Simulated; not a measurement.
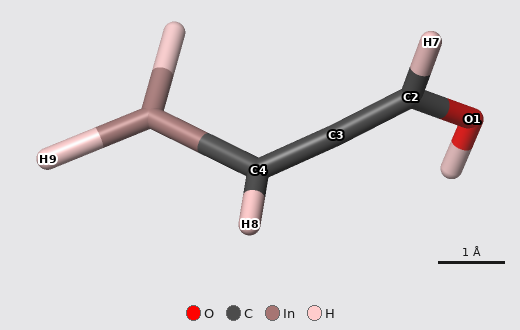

Figure 1. The structure as given in the input (stick view, seen at a tilt; atoms are numbered from 1 in the order of the input). Sticks mark near contacts.

# C3H5InO: single-point calculation

C3H5InO, SMILES OC=C=[CH][InH2], computed with RKS B97M-V/def2-TZVP.

The geometry comes from this level: PBE0-D4/def2-TZVP. Figures and captions count atoms from 1; the log counts them from 0 in places.

### The input
```yaml
crystal:
  periodic: [false, false, false]
  atoms:
    - {symbol: O, position_ang: [-0.883317, -1.398502, -2.183095]}
    - {symbol: C, position_ang: [0.054162, -1.377309, -1.187509]}
    - {symbol: C, position_ang: [-0.064497, -0.788491, -0.025066]}
    - {symbol: C, position_ang: [-0.146290, -0.135261, 1.099700]}
    - {symbol: In, position_ang: [0.581215, 1.883544, 1.207430]}
    - {symbol: H, position_ang: [-1.653379, -0.900942, -1.891334]}
    - {symbol: H, position_ang: [0.945543, -1.932294, -1.454310]}
    - {symbol: H, position_ang: [-0.560141, -0.631870, 1.977389]}
    - {symbol: H, position_ang: [0.558264, 2.717641, 2.717872]}
    - {symbol: H, position_ang: [1.168449, 2.563483, -0.261077]}
basis:
  gaussian: {orbitals: def2-TZVP}
hamiltonian: {xc: {name: B97M-V}}
output: {forces: true}
```

Hardware: 4 threads of Arm Neoverse V2, 23 GiB of memory available, shared host.

Run as:
```bash
dft run in.yaml --threads 4 --pin off --events-out ev --progress --plain --max-ram 10444MiB
```

### Log
```
Functional definition: B97M-V
  name "B97M-V"
  cite "Mardirossian & Head-Gordon, J. Chem. Phys. 142, 074111 (2015) doi:10.1063/1.4907719"
  cite "Becke, J. Chem. Phys. 107, 8554 (1997) doi:10.1063/1.475007"
  cite "Vydrov & Van Voorhis, J. Chem. Phys. 133, 244103 (2010) doi:10.1063/1.3521275"
  # Of w^i u^j: cxij and so on, Table III.
  parameter cx00 = 1.000
  parameter cx01 = 1.308
  parameter cx02 = 1.901
  parameter cx10 = 0.416
  parameter cx11 = 3.070
  parameter css00 = 1.000
  parameter css02 = -1.855
  parameter css10 = -5.668
  parameter css32 = -20.497
  parameter css42 = -20.364
  parameter cos00 = 1.000
  parameter cos01 = 1.573
  parameter cos03 = -6.298
  parameter cos10 = 2.535
  parameter cos32 = -6.427
  parameter b = 6.0
  parameter c = 0.01
  gx(w, u) = cx00 + cx01*u + cx02*u^2 + (cx10 + cx11*u)*w
  gss(w, u) = css00 + css02*u^2 + css10*w + (css32*w^3 + css42*w^4)*u^2
  gos(w, u) = cos00 + cos01*u + cos03*u^3 + cos10*w + cos32*w^3*u^2
  exchange = spin_sum(e_x_unif_s*gx(b97_w, b97_u_x))
  correlation = spin_sum(e_c_pw_mod_same_spin*gss(b97_w, b97_u_same))
      + integral(e_c_pw_mod_opposite_spin*gos(b97_w_opposite, b97_u_opposite)) + vv10(b, c)
1299 factors; their error is unknown
mean field evaluation 1: about -10402.0196 eV, gradient 6.4e1 eV
mean field evaluation 2: about -10354.9679 eV, gradient 1.2e2 eV
mean field evaluation 4: about -10411.4710 eV, gradient 1.7e1 eV
mean field evaluation 8: about -10412.2918 eV, gradient 2.2e-1 eV
mean field evaluation 16: about -10412.2691 eV, gradient 8.8e-3 eV
mean field -10412.26909804 eV, -382.6438316635 hartree, gradient 8.4e-5 eV, S^2 0.000000; 0 other end points of the search recorded, 0 dependent functions left out
the calculation of the forces begins
reference -10412.26918563 eV, -382.6438348823 hartree; 26, 26 occupied and 178, 178 virtual orbitals, 1299 factors
Total energy: -10412.26918563 eV, -382.6438348823 hartree
Atom 0 at    -0.883317    -1.398502    -2.183095 Å, force    -0.084410    -0.021750    -0.119152 eV/Å
Atom 1 at     0.054162    -1.377309    -1.187509 Å, force     0.242061     0.011632     0.201227 eV/Å
Atom 2 at    -0.064497    -0.788491    -0.025066 Å, force    -0.040028    -0.042395     0.000596 eV/Å
Atom 3 at    -0.146290    -0.135261     1.099700 Å, force    -0.067180    -0.216754    -0.042515 eV/Å
Atom 4 at     0.581215     1.883544     1.207430 Å, force    -0.022270    -0.042115     0.013194 eV/Å
Atom 5 at    -1.653379    -0.900942    -1.891334 Å, force     0.059340    -0.016098     0.026194 eV/Å
Atom 6 at     0.945543    -1.932294    -1.454310 Å, force    -0.200266     0.099194     0.005844 eV/Å
Atom 7 at    -0.560141    -0.631870     1.977389 Å, force     0.036326     0.033110    -0.091001 eV/Å
Atom 8 at     0.558264     2.717641     2.717872 Å, force     0.001083     0.114252     0.194311 eV/Å
Atom 9 at     1.168449     2.563483    -0.261077 Å, force     0.075346     0.080923    -0.188697 eV/Å
Dipole moment:    -0.130900     0.064461     0.176225 e Å
```

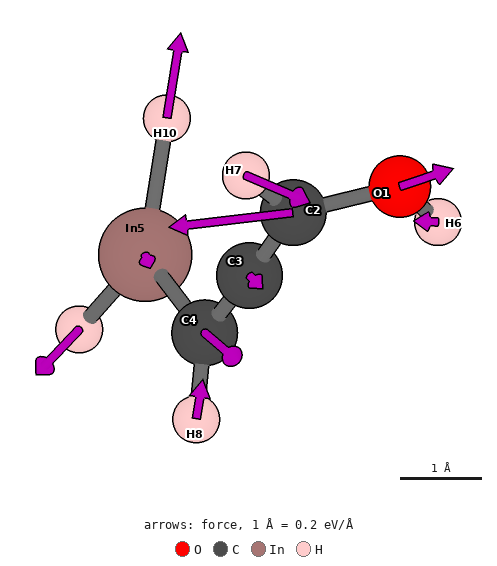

Figure 2. Forces on the atoms as pink arrows (ball-and-stick view, seen at a tilt; atoms are numbered from 1 in the order of the input). The largest act on C2 (0.31 eV/Å); C4 (0.23 eV/Å); H7, H9 (0.23 eV/Å); H10 (0.22 eV/Å), among others. The geometry is not a stationary point of this energy.

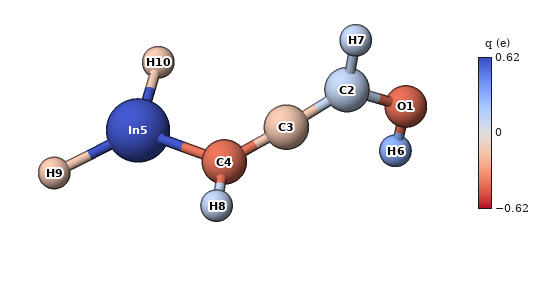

Figure 3. Mulliken charges, as the colour of each atom (ball-and-stick view, seen at a tilt; atoms are numbered from 1 in the order of the input; Mulliken charges depend strongly on the basis). By element: O −0.43, C −0.42 to +0.12, In +0.59 and H −0.14 to +0.31 e.

### Results in brief

```json
{"quantity": "outcome", "value": "converged"}
{"quantity": "total energy", "value": "−10412.2692 eV"}
{"quantity": "SCF solution under orbital rotations", "value": "stable"}
{"quantity": "largest force (length of the vector)", "value": "0.315 eV/Å"}
{"quantity": "dipole moment", "value": "1.10 D"}
{"quantity": "wall time", "value": "8 s (CPU time 30 s)"}
{"quantity": "peak memory", "value": "0.47 GiB"}
```
